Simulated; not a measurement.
## MoS2F2 (charge +3): single-point calculation

System: MoS2F2, charge +3, multiplicity 2.
Method: UKS SVWN5/def2-TZVP.

Some settings of this run were made unusual or wrong on purpose. The geometry comes from this level: PBE0-D4/def2-TZVP.

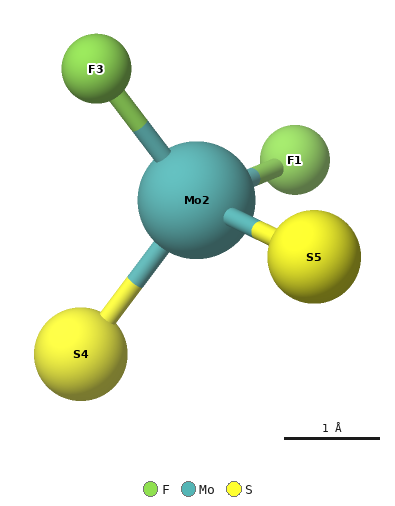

*The structure (ball-and-stick view, seen at a tilt; atoms are numbered from 1 in the order of the input). Sticks mark near contacts.*

**Outcome**

```csv
quantity,value
outcome,converged
total energy,−28808.4630 eV
⟨S²⟩,1.259
SCF solution under orbital rotations,stable
hardware,"4 threads of Arm Neoverse V2, 23 GiB of memory available, shared host"
wall time,26 s (CPU time 94 s)
peak memory,0.53 GiB
```

The input was spoiled on purpose: charge. The program still converged, but the numbers can't be taken as results for the intended system. ⟨S²⟩ is 1.26 against 0.75 for a pure state: the solution is spin-contaminated.

**The input**
```yaml
crystal:
  periodic: [false, false, false]
  atoms:
    - {symbol: F, position_ang: [-0.848917, -0.082193, 1.663993]}
    - {symbol: Mo, position_ang: [0.040030, -0.059422, 0.064946]}
    - {symbol: F, position_ang: [1.593475, -1.025876, 0.086587]}
    - {symbol: S, position_ang: [-1.212945, -0.823386, -1.418063]}
    - {symbol: S, position_ang: [0.478358, 1.917177, -0.438863]}
basis:
  gaussian: {orbitals: def2-TZVP}
total_charge: 3
magnetization: {spin_polarized: true, initial_magnetization: 1}
hamiltonian: {xc: {name: SVWN5}}
```

Run as:
```bash
dft run in.yaml --threads 4 --pin off --events-out ev --progress --plain --max-ram 10444MiB
```

**What the program printed**
```
Functional definition: SVWN5
  name "SVWN5"
  cite "Dirac, Proc. Camb. Phil. Soc. 26, 376 (1930) doi:10.1017/S0305004100016108"
  cite "Slater, Phys. Rev. 81, 385 (1951) doi:10.1103/PhysRev.81.385"
  cite "Vosko, Wilk & Nusair, Can. J. Phys. 58, 1200 (1980) doi:10.1139/p80-159"
  exchange = slater_x
  correlation = vwn5_c
1142 factors; their error is unknown
mean field evaluation 1: about -28677.8111 eV, gradient 1.8e2 eV
mean field evaluation 2: about -26491.4966 eV, gradient 4.7e2 eV
mean field evaluation 4: about -28147.3757 eV, gradient 3.0e2 eV
mean field evaluation 8: about -28798.0733 eV, gradient 4.4e1 eV
mean field evaluation 16: about -28808.4227 eV, gradient 2.2e0 eV
mean field evaluation 32: about -28808.4624 eV, gradient 5.6e-2 eV
mean field evaluation 64: about -28808.4481 eV, gradient 7.9e-5 eV
mean field evaluation 96: about -28808.4599 eV, gradient 1.3e-1 eV
mean field evaluation 128: about -28807.9170 eV, gradient 8.3e-1 eV
mean field evaluation 160: about -28808.3600 eV, gradient 2.0e-6 eV
mean field evaluation 192: about -28808.4141 eV, gradient 1.1e0 eV
mean field evaluation 224: about -28807.5754 eV, gradient 9.2e0 eV
mean field evaluation 256: about -28808.4461 eV, gradient 3.9e-1 eV
mean field evaluation 288: about -28807.9249 eV, gradient 2.5e0 eV
mean field evaluation 320: about -28808.4253 eV, gradient 5.0e-1 eV
mean field -28808.46294795 eV, -1058.6914862596 hartree, gradient 2.8e-6 eV, S^2 1.259284; 21 other end points of the search recorded, 0 dependent functions left out
reference -28808.46299529 eV, -1058.6914879995 hartree; 31, 30 occupied and 145, 146 virtual orbitals, 1142 factors
Total energy: -28808.46299529 eV, -1058.6914879995 hartree
```
